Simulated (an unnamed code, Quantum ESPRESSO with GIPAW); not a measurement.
# Al₂O₃: the ¹⁷O central transition at 9.4 and 18.8 T

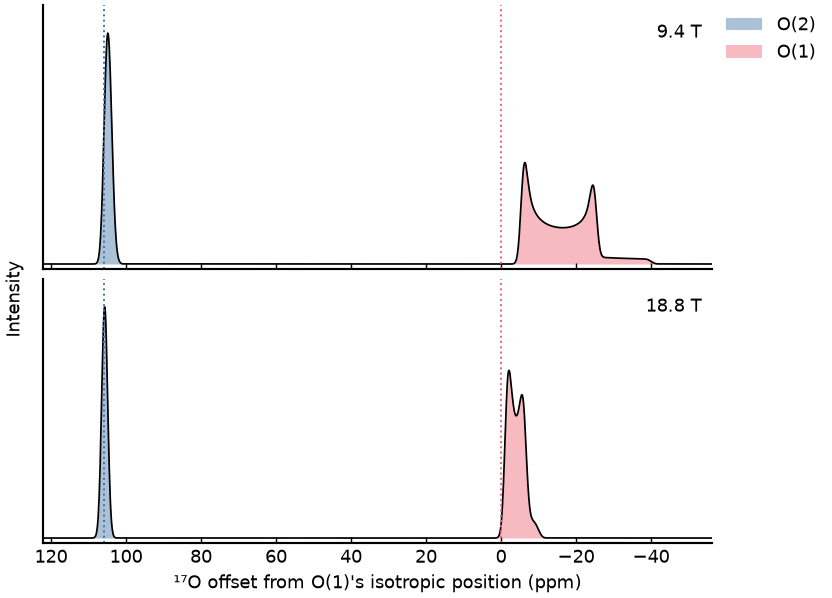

Al₂O₃ (space group P6̄m2, No. 187). Shieldings were computed by the GIPAW method with PBEsol in Quantum ESPRESSO, after the atoms had been relaxed in the given cell. The field gradients at the nuclei come from a PBEsol calculation by the unnamed code on the same atoms. ¹⁷O has spin 5/2. Drawn is its central transition under fast spinning, to second order in the quadrupolar coupling, with 1.8 ppm of broadening; dotted lines mark the isotropic shifts.

| site | neighbours | atoms in the computed cell | offset (ppm) | C_Q (MHz) | η |
| --- | --- | --- | --- | --- | --- |
| O(2) | six Al at 2.17 Å | 1 | 106.0 | 0.78 | 0.00 |
| O(1) | three Al at 1.80 Å | 2 | 0.0 | 2.81 | 0.00 |

Each site gives one such line: its steps and horns come from crystallites in all orientations, not from several sites. The second-order effect pulls the line to the right of its isotropic position, the centre of gravity of O(1) by 16.0 ppm at 9.4 T and by 4.0 ppm at 18.8 T. In ppm it falls with the square of the field, so the width shrinks by the same factor, 4.0. O(1) has the larger coupling and therefore the broader line of the two. Al₂O₃ normally takes another structure (R3̄c).

Measured cost of this study's runs, whether or not they are used above (PBEsol, Al2O3, 5 atoms, k-mesh 7×7×2), on shared hosts:

| program | run | cutoff | hardware | wall time |
| --- | --- | --- | --- | --- |
| unnamed code | SCF and fields at the nuclei | 420 eV | 4 threads of Arm Neoverse N1 | 2.3 s |

Each time is that of one step. Some steps read the files of earlier runs, which need not all be listed here.

[This study's Quantum ESPRESSO runs used a patched development version (8.0dev).]
